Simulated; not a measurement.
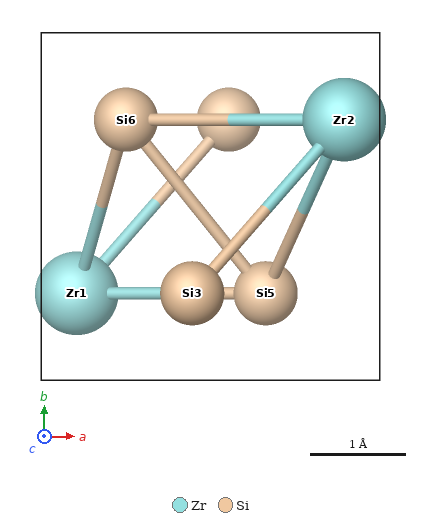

**Figure 1.** The structure as given in the input (ball-and-stick view of the cell of the calculation, set on other vectors, along the c axis; atoms are numbered from 1 in the order of the input). An atom can appear more than once, as a periodic image.

# What a change does: single-point calculation on ZrSi2

System: ZrSi2 (Pm, 6 atoms in the cell).
Method of run 1: DFT PBEsol, scalar-relativistic, plane waves, PAW, no spin polarisation.

The structure derives from an entry of the Crystallography Open Database. Text and figures count atoms from 1; the logs count them from 0 in places.

### The input, run 1
```yaml
crystal:
  lattice:
    - [1.8371292758, -7.2829450158, 0.0]
    - [1.8371292758, 7.2829450158, 0.0]
    - [0.0, 0.0, 3.656765576]
  atoms:
    - { symbol: Zr, position: [0.8952826021, 0.1047173979, 0.75] }
    - { symbol: Zr, position: [0.1047173979, 0.8952826021, 0.25] }
    - { symbol: Si, position: [0.5539585034, 0.4460414966, 0.75] }
    - { symbol: Si, position: [0.4460414966, 0.5539585034, 0.25] }
    - { symbol: Si, position: [0.1984265486, 0.6630102895, 0.75] }
    - { symbol: Si, position: [0.7497682101, 0.2502317899, 0.25] }
basis:
  ecutwfc: 420
kpoints:
  mp_grid: { grid: [14, 14, 14] }
hamiltonian:
  xc: pbesol
scf:
  occupations: { method: gaussian, width: 0.15 }
output:
  forces: true
  stress: true
  eigenvalues: true
```

Launched with:
```bash
dft run input.yaml --threads 1 --pin off --max-ram 2560MiB --backend cpu --events-out ev --progress --plain --runs-dir out
```

Hardware: 1 thread of Intel Xeon @ 2.70GHz, 189 GiB of memory available, shared host.

### Output, shortened to warnings, some set-up lines, iterations and results (run 1)
```
Basis set: ecut = 420 eV, 1923 PW (Γ), FFT grids on a1+a2, a2, a3, exchange–correlation on 50×108×50 points (8 copies of the dense FFT grid, shifted against one another)
Symmetry: 2 space group operations
k-points: 800 of 2744 (time reversal used)
Initial density: superposition of atomic densities (neutral atoms: chi_scale 0, normalization atom), corrected by the library's trained network
[...]
SCF iter   1: F=—  HF=-10747.270730 eV  |F-HF|=—  |Δ(HF+E_count)|=         —  Δρ=4.31e-3  dr2=3.97e-2  ethr=1.77e-3  ⟨swp⟩=5.9  Hψ=103428  notcnv=0
SCF iter   2: F=—  HF=-10747.265706 eV  |F-HF|=—  |Δ(HF+E_count)|=   5.02e-3  Δρ=2.25e-3  dr2=9.55e-3  ethr=9.93e-5  ⟨swp⟩=1.0  Hψ=27211  notcnv=0
SCF iter   3: F=—  HF=-10747.264377 eV  |F-HF|=—  |Δ(HF+E_count)|=   1.33e-3  Δρ=4.50e-4  dr2=3.84e-4  ethr=2.39e-5  ⟨swp⟩=2.3  Hψ=26004  notcnv=0
SCF iter   4: F=—  HF=-10747.264316 eV  |F-HF|=—  |Δ(HF+E_count)|=   6.15e-5  Δρ=8.77e-5  dr2=1.58e-5  ethr=9.60e-7  ⟨swp⟩=2.5  Hψ=30086  notcnv=0
SCF iter   5: F=—  HF=-10747.264305 eV  |F-HF|=—  |Δ(HF+E_count)|=   1.13e-5  Δρ=2.78e-5  dr2=1.40e-6  ethr=3.95e-8  ⟨swp⟩=2.2  Hψ=31383  notcnv=0
SCF iter   6: F=-10747.264304 eV  HF=-10747.264304 eV  |F-HF|=3.23e-8  |Δ(HF+E_count)|=   2.80e-7  Δρ=5.70e-6  dr2=5.48e-8  ethr=2.50e-10  ⟨swp⟩=7.1  Hψ=105721  notcnv=0
SCF 1 converged in 6 iterations: F = -10747.264304 eV  dr2 = 5.48e-8
SCF converged after 6 iterations
Free energy (F): -10747.264304 eV
Harris-Foulkes:  -10747.264304 eV  (|F-HF|=3.23e-8)
Internal energy: -10747.247820 eV  (E = F + TS)
E sigma→0 (E₀):  -10747.256062 eV
Entropy (-TS):   -0.016485 eV (-2.747 meV/atom)
Fermi energy:    12.948295 eV
--- Per-component energies (eV) ---
  E_band       = -112.125435
  E_kinetic    = 841.274251
  E_local      = -1522.671361  (includes V_loc(G=0)·N_el)
  E_nonlocal   = 266.229652
  E_hartree    = 527.330795
  E_xc         = -547.769277
  E_vxc        = -578.721776  (∫ρ·V_xc dr)
  E_paw        = -7795.862721  (= ΣΔE_a)
  E_vpaw       = -172.896801  (= ΣTr[D̂ρ^β])
  E_aug_tail   = 0.000071  (compensation charges beyond the density's cutoff)
  E_ewald      = -2516.236912
  E_core_change = 0.457684  (= ΣΔE_core)
  E_smearing   = -0.016485  (= −TS)
  E_closure    = -0.000000  (closes the sum)
  Σ components = -10747.264304   (vs F -10747.264304, Δ=0.00e0)
--- Forces (eV/Å), atoms counted from 1 ---
  atom   1  Zr    -1.29669992    -1.78032029     0.00000000
  atom   2  Zr    -0.22405628    -0.67493043     0.00000000
  atom   3  Si     0.00728311    -0.17387827     0.00000000
  atom   4  Si    -0.09616787    -0.10838020     0.00000000
  atom   5  Si     2.17707423     2.68157591     0.00000000
  atom   6  Si    -0.56743007     0.05597135     0.00000000
  max |Σ_I F_I| component: 3.81e-5 eV/Å
--- Stress (GPa, compression-positive) ---
        4.161973       3.007297       0.000000
        3.007297       3.173084       0.000000
        0.000000       0.000000       0.068818
  P = ⅓ Tr σ = 2.4680 GPa (24.680 kbar)
```

The input of run 2 differs as follows (lines with − go, lines with + come):
```diff
-    - { symbol: Si, position: [0.1984265486, 0.6630102895, 0.75] }
+    - { symbol: Si, position: [0.319305445, 0.8654454375, 0.75] }
```

Predict how the results change.

With the same functional and potentials, run 2 lies 21.0 meV per atom higher. The pressure goes from 2.47 to 3.05 GPa. The largest force goes from 3.454 to 2.749 eV/Å. The number of SCF iterations is the same.

### Output, shortened to warnings, some set-up lines, iterations and results (run 2)
```
Basis set: ecut = 420 eV, 1923 PW (Γ), FFT grids on a1+a2, a2, a3, exchange–correlation on 50×108×50 points (8 copies of the dense FFT grid, shifted against one another)
Symmetry: 2 space group operations
k-points: 800 of 2744 (time reversal used)
Initial density: superposition of atomic densities (neutral atoms: chi_scale 0, normalization atom), corrected by the library's trained network
[...]
SCF iter   1: F=—  HF=-10747.144802 eV  |F-HF|=—  |Δ(HF+E_count)|=         —  Δρ=4.27e-3  dr2=3.72e-2  ethr=1.77e-3  ⟨swp⟩=5.8  Hψ=103011  notcnv=0
SCF iter   2: F=—  HF=-10747.139762 eV  |F-HF|=—  |Δ(HF+E_count)|=   5.04e-3  Δρ=2.21e-3  dr2=7.75e-3  ethr=9.31e-5  ⟨swp⟩=1.0  Hψ=27237  notcnv=0  defer=1
SCF iter   3: F=—  HF=-10747.138561 eV  |F-HF|=—  |Δ(HF+E_count)|=   1.20e-3  Δρ=4.99e-4  dr2=3.64e-4  ethr=1.94e-5  ⟨swp⟩=2.4  Hψ=26771  notcnv=0  defer=1
SCF iter   4: F=—  HF=-10747.138491 eV  |F-HF|=—  |Δ(HF+E_count)|=   7.00e-5  Δρ=9.27e-5  dr2=1.51e-5  ethr=9.11e-7  ⟨swp⟩=2.5  Hψ=31242  notcnv=0  defer=1
SCF iter   5: F=—  HF=-10747.138488 eV  |F-HF|=—  |Δ(HF+E_count)|=   2.94e-6  Δρ=2.68e-5  dr2=1.22e-6  ethr=3.78e-8  ⟨swp⟩=2.2  Hψ=32704  notcnv=0  defer=1
SCF iter   6: F=-10747.138488 eV  HF=-10747.138488 eV  |F-HF|=1.97e-8  |Δ(HF+E_count)|=   2.37e-7  Δρ=5.07e-6  dr2=3.68e-8  ethr=2.50e-10  ⟨swp⟩=8.8  Hψ=99784  notcnv=0
SCF 1 converged in 6 iterations: F = -10747.138488 eV  dr2 = 3.68e-8
SCF converged after 6 iterations
Free energy (F): -10747.138488 eV
Harris-Foulkes:  -10747.138488 eV  (|F-HF|=1.97e-8)
Internal energy: -10747.124041 eV  (E = F + TS)
E sigma→0 (E₀):  -10747.131264 eV
Entropy (-TS):   -0.014447 eV (-2.408 meV/atom)
Fermi energy:    12.904781 eV
--- Per-component energies (eV) ---
  E_band       = -112.520572
  E_kinetic    = 841.782250
  E_local      = -1528.544036  (includes V_loc(G=0)·N_el)
  E_nonlocal   = 266.432536
  E_hartree    = 529.839536
  E_xc         = -547.945393
  E_vxc        = -578.943304  (∫ρ·V_xc dr)
  E_paw        = -7795.899575  (= ΣΔE_a)
  E_vpaw       = -172.926160  (= ΣTr[D̂ρ^β])
  E_aug_tail   = 0.000071  (compensation charges beyond the density's cutoff)
  E_ewald      = -2513.247113
  E_core_change = 0.457684  (= ΣΔE_core)
  E_smearing   = -0.014447  (= −TS)
  E_closure    = -0.000000  (closes the sum)
  Σ components = -10747.138488   (vs F -10747.138488, Δ=0.00e0)
--- Forces (eV/Å), atoms counted from 1 ---
  atom   1  Zr     0.05319309     0.44412490     0.00000000
  atom   2  Zr     0.11918912     1.61347745     0.00000000
  atom   3  Si    -0.04370332     0.25916557     0.00000000
  atom   4  Si     0.04507849     0.26083145     0.00000000
  atom   5  Si    -1.14402908    -2.49977530     0.00000000
  atom   6  Si     0.97025636    -0.07783518     0.00000000
  max |Σ_I F_I| component: 1.53e-5 eV/Å
--- Stress (GPa, compression-positive) ---
        1.646608      -0.615089       0.000000
       -0.615090       2.380686       0.000000
        0.000000       0.000000       5.122345
  P = ⅓ Tr σ = 3.0499 GPa (30.499 kbar)
```

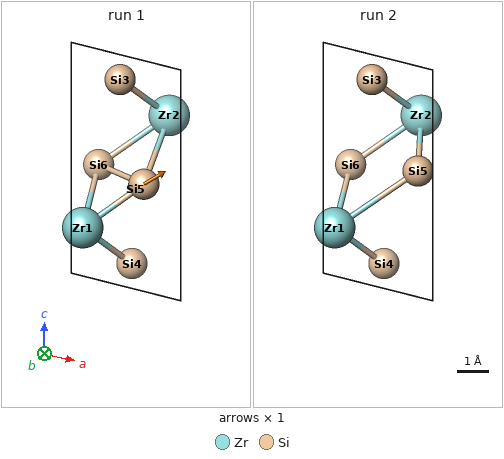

**Figure 2.** The two input geometries at one scale (ball-and-stick view of the cell of the calculation, set on other vectors, along the b axis). The orange arrows on the first give the shifts of the atoms relative to the cell, at true length. The atom that moves furthest is Si5 (0.84 Å). Zr stays in place. The lattice vectors keep their values. Among the contacts that change: Zr1–Si5 2.441 → 3.279 Å, Zr2–Si5 3.007 → 2.574 Å, Si5–Si6 2.432 → 2.862 Å.

### The two runs side by side

| quantity | run 1 | run 2 |
| --- | --- | --- |
| outcome | converged | converged |
| free energy per atom (eV) | −1791.2107 | −1791.1897 |
| energy per atom, smearing taken to zero (eV) | −1791.2093 | −1791.1885 |
| gap on the mesh (eV) | 0.00 | 0.00 |
| pressure (GPa) | 2.47 | 3.05 |
| largest force (eV/Å) | 3.454 | 2.749 |
| SCF iterations | 6 | 6 |
| irreducible k-points | 800 | 800 |
| plane waves at Γ | 1923 | 1923 |
| wall time (shared host) | 2.6 min | 2.4 min |
